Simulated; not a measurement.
# HfN: Eliashberg function

HfN (space group Fm3̄m, No. 225), a = 4.547 Å. Computed with PBE: phonons by linear response on 4 × 4 × 4 wavevectors and couplings interpolated to a 28 × 28 × 28 mesh, at the computed lattice constants.

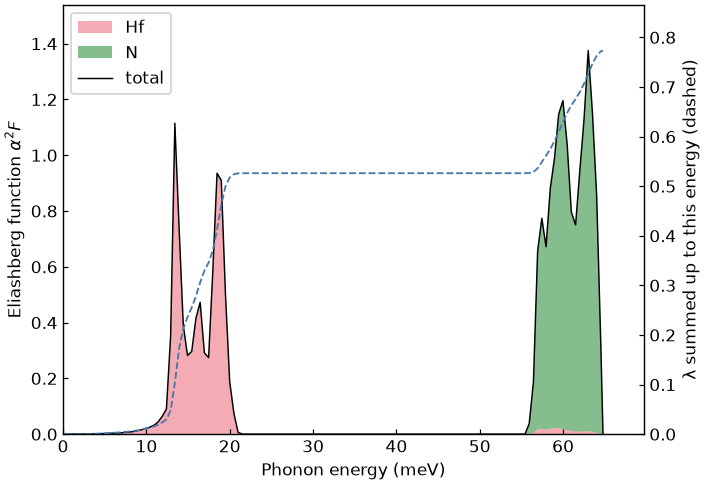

α²F counts the phonons at each energy, weighted by how strongly they scatter electrons at the Fermi level; λ is twice the integral of α²F(ω)/ω. The dashed line ends at λ = 0.77. Half of it comes from phonons under 18.2 meV, although α²F peaks at 63.0 meV: each phonon counts with one over its energy. Hf accounts for 68 % of λ. The logarithmic mean of the phonon energies, weighted by the coupling, is 23.9 meV. With μ* = 0.1 for the Coulomb repulsion the Allen–Dynes formula turns these numbers into a superconducting transition near 13 K, an estimate that depends strongly on λ and μ*.

Spin–orbit coupling is left out; with Hf in the crystal it can change these values noticeably.

The run (DFPT phonons and electron-phonon coupling, PBE, HfN, 2 atoms, k-mesh 20×20×20, cutoff 420 eV, q-mesh 4×4×4, dense mesh 28×28×28) took 54 s on 1 × NVIDIA GB200 (shared by up to 2 runs) with 16 threads of Arm Neoverse V2, shared host.
